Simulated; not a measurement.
Run report: C$_{2}$H$_{5}$AlSi, single-point calculation

C$_{2}$H$_{5}$AlSi, computed with RKS wB97M-V/def2-TZVPP.

The geometry comes from this level: PBE0-D4/def2-TZVP.

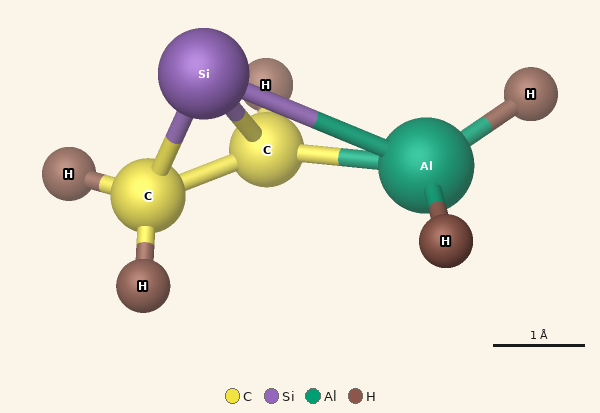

**Figure 1.** The structure (ball-and-stick view, seen at a tilt). Sticks mark near contacts. Bond lengths as drawn: Al–C 1.91 Å, Al–H 1.58 to 1.59 Å, Al–Si 2.82 Å, C–C 1.48 Å, C–H 1.09 Å and C–Si 1.90 to 1.95 Å.

**The input**
```yaml
crystal:
  periodic: [false, false, false]
  atoms:
    - {symbol: C, position_ang: [-0.267005, 0.000793, 0.375204]}
    - {symbol: Si, position_ang: [1.655680, 0.308285, 0.248084]}
    - {symbol: C, position_ang: [0.559627, -1.224866, 0.457592]}
    - {symbol: Al, position_ang: [-0.687597, 1.198525, -1.054449]}
    - {symbol: H, position_ang: [-0.065730, 0.926630, -2.496805]}
    - {symbol: H, position_ang: [-1.553280, 2.479233, -0.714707]}
    - {symbol: H, position_ang: [0.552613, -1.914466, -0.383613]}
    - {symbol: H, position_ang: [0.631820, -1.738599, 1.413215]}
    - {symbol: H, position_ang: [-0.643265, 0.401146, 1.321673]}
basis:
  gaussian: {orbitals: def2-TZVPP}
hamiltonian: {xc: {name: wB97M-V}}
```

Hardware: 2 threads of Arm Neoverse V2, 23 GiB of memory available, shared host.

Command:
```bash
dft run in.yaml --threads 2 --pin off --events-out ev --progress --plain --max-ram 4352MiB
```

**What the program printed**
```
Functional definition: wB97M-V
  name "wB97M-V"
  cite "Mardirossian & Head-Gordon, J. Chem. Phys. 144, 214110 (2016) doi:10.1063/1.4952647"
  cite "Becke, J. Chem. Phys. 107, 8554 (1997) doi:10.1063/1.475007"
  cite "Vydrov & Van Voorhis, J. Chem. Phys. 133, 244103 (2010) doi:10.1063/1.3521275"
  # Of w^i u^j: cxij and so on, Table III.
  parameter omega = 0.3/bohr
  parameter cx = 0.15
  parameter cx01 = 1.007
  parameter cx10 = 0.259
  parameter css00 = 0.443
  parameter css04 = -1.437
  parameter css10 = -4.535
  parameter css20 = -3.390
  parameter css43 = 4.278
  parameter cos00 = 1.000
  parameter cos10 = 1.358
  parameter cos20 = 2.924
  parameter cos21 = -8.812
  parameter cos60 = -1.390
  parameter cos61 = 9.142
  parameter b = 6.0
  parameter c = 0.01
  gx(w, u) = 1 - cx + cx01*u + cx10*w
  gss(w, u) = css00 + css04*u^4 + css10*w + css20*w^2 + css43*w^4*u^3
  gos(w, u) = cos00 + cos10*w + (cos20 + cos21*u)*w^2 + (cos60 + cos61*u)*w^6
  exchange = spin_sum(e_x_unif_sr(omega)*gx(b97_w, b97_u_x)) + cx*exact_x_sr(omega) + exact_x_lr(omega)
  correlation = spin_sum(e_c_pw_mod_same_spin*gss(b97_w, b97_u_same))
      + integral(e_c_pw_mod_opposite_spin*gos(b97_w_opposite, b97_u_opposite)) + vv10(b, c)
1218 factors; their error is unknown
298 factors; integrals over basis functions are off by at most 1.1e-5 eV
mean field evaluation 1: about -16618.0886 eV, gradient 5.9e1 eV
mean field evaluation 2: about -16614.9703 eV, gradient 6.7e1 eV
mean field evaluation 4: about -16626.7631 eV, gradient 1.9e0 eV
mean field evaluation 8: about -16626.7815 eV, gradient 6.9e-2 eV
mean field evaluation 16: about -16626.7810 eV, gradient 4.5e-4 eV
mean field -16626.78103945 eV, -611.0229331627 hartree, gradient 5.5e-5 eV, S^2 0.000000; 0 other end points of the search recorded, 0 dependent functions left out
reference -16626.78109270 eV, -611.0229351198 hartree; 22, 22 occupied and 194, 194 virtual orbitals, 1218 factors
Total energy: -16626.78109270 eV, -611.0229351198 hartree
```

**Summary**

| quantity | value |
| --- | --- |
| outcome | converged |
| total energy | −16626.7811 eV |
| SCF solution under orbital rotations | stable |
| wall time | 13 s (CPU time 25 s) |
| peak memory | 0.52 GiB |
